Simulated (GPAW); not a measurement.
Consider VInO4 (Cmcm).

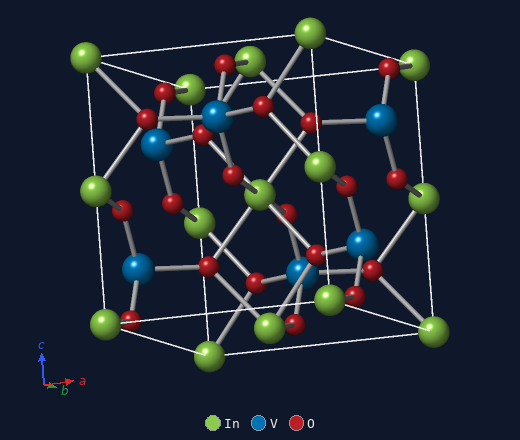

The structure (indium green, vanadium blue, oxygen red). Some periodic images of atoms are drawn too.

```xyz
12
Lattice="2.8825 -4.2710 0.0000 2.8825 4.2710 0.0000 0.0000 0.0000 6.5920" Properties=species:S:1:pos:R:3 pbc="T T T"
In    0.0000    0.0000    3.2960
In    0.0000    0.0000    0.0000
V     2.8825    1.1738    4.9440
V     2.8825   -1.1738    1.6480
O     1.3876   -0.1819    1.6480
O     4.3774    0.1819    4.9440
O     1.3876    0.1819    4.9440
O     4.3774   -0.1819    1.6480
O     2.8825   -2.1329    3.0099
O     2.8825    2.1329    6.3059
O     2.8825    2.1329    3.5821
O     2.8825   -2.1329    0.2861
```

Absorber: atom 3, with 2 O at 1.67 Å and 2 O at 1.79 Å (distorted tetrahedral, site symmetry m2m). Method: GPAW, LDA + U (V 4 eV), full core hole (charged cell), 12-atom cell with 5.2 Å between holes, 3×3×3 k points, dipole transitions, Gaussian full width 1.01 eV up to 4 eV, rising linearly to 3.5 eV at 25 eV.

Q: Predict the near-edge structure at the V K edge.

Main maxima up to 30 eV above the zero (height): 1.5 eV (3.49), 5.2 eV (0.32) and 19.7 eV (2.52). A K edge sees empty p states, which here mix into the lowest empty bands, so that weight starts at the zero. The total-energy difference plus the lowest empty eigenvalue puts the zero at 5448.25 eV. The tabulated edge of the element is 5465 eV. The functional and the charged cell's background leave an error in such absolute values: in the free atom LDA prices this hole 14.0 eV below PBE (computed apart), and PBE is itself good to a few eV.

The V K spectrum (energy from the lowest empty level; intensity scaled to a mean of 1 over the first 20 eV; polarised curves are means over the symmetry-equivalent atoms):

```
E (eV)  isotropic  ε ∥ x  ε ∥ y  ε ∥ z
  -2.0       0.00   0.00   0.00   0.00
  -0.5       0.02   0.01   0.03   0.02
   1.0       2.18   1.38   2.48   2.68
   2.5       0.38   0.15   0.32   0.66
   4.0       0.11   0.10   0.11   0.12
   5.5       0.29   0.20   0.18   0.50
   7.0       0.11   0.10   0.12   0.11
   8.5       0.42   0.41   0.46   0.39
  10.0       0.51   0.51   0.65   0.36
  11.5       0.72   0.83   0.84   0.50
  13.0       0.93   1.27   1.03   0.48
  14.5       1.26   1.54   1.37   0.87
  16.0       1.35   1.18   1.53   1.35
  17.5       1.91   1.95   1.64   2.13
  19.0       2.42   2.87   2.35   2.06
  20.5       2.42   3.32   2.54   1.40
  22.0       1.92   2.63   1.84   1.28
  23.5       1.57   1.81   1.46   1.44
  25.0       1.43   1.30   1.43   1.55
  26.5       1.49   1.15   1.52   1.78
  28.0       1.51   1.25   1.52   1.75
  29.5       1.48   1.49   1.44   1.51
  31.0       1.57   1.78   1.50   1.42
```

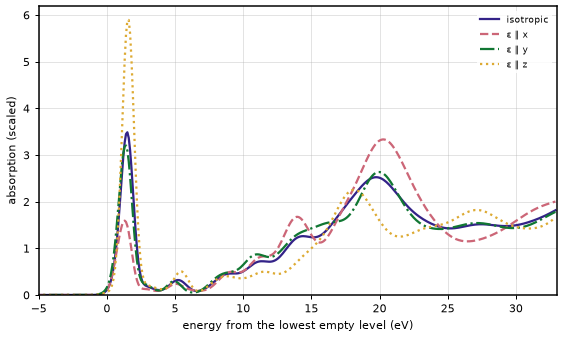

The V K edge.

The hole lies in one spin channel, while the script sums the empty states of both and takes the lower zero; where the two channels are split, this blurs and shifts the curve. Quadrupole 1s→3d transitions, which feed the pre-edge, are not in the dipole spectrum. The starting moments shrank to 0.00 μB or less, so this is hardly a magnetic state. The holes are only 5.2 Å apart, so the shape is probably not converged with cell size; no larger cell was run here. The mesh is coarse (0.44 Å⁻¹ between points), so small maxima may be mesh ripples. Lifetime broadening is put in by hand, and intensities beyond about 20 eV depend on it and on the partial waves. The structure is a published determination, not relaxed.

Run times and hardware (GPAW, LDA+U, spin-polarised, VInO4, 12 atoms, cutoff 500 eV), all on 4 MPI ranks of Intel Xeon Platinum 8559C (Emerald Rapids), shared host:

| run | k-mesh | spectrum's k-mesh | empty bands | core hole | wall time |
| --- | --- | --- | --- | --- | --- |
| SCF | 3×3×2 | – | – | – | 37 s |
| core-level spectrum | 3×3×3 | 3×3×3 | 109 | FCH | 86 s |

[Banner, clock and machine lines of the logs are left out without a mark of their own.]

[Logs are printed without paths, hosts, clocks, repeated set-up lines and the standing remarks that a program may print on its own settings, such as how far it seeks lower states.]

[Hosts, paths, dates, database ids (printed as entryN), source tags and the programs' standing remarks are cut or masked in the printed files.]

[Lists of maxima count a maximum above −3 eV only where it reaches 4 % of the highest in the window and stands out from its surroundings by 2 % of it (1.5 % where it reaches 55 %); shoulders and weaker maxima are passed over, and of the rest the first, up to two pre-edge ones and the few strongest are named.]
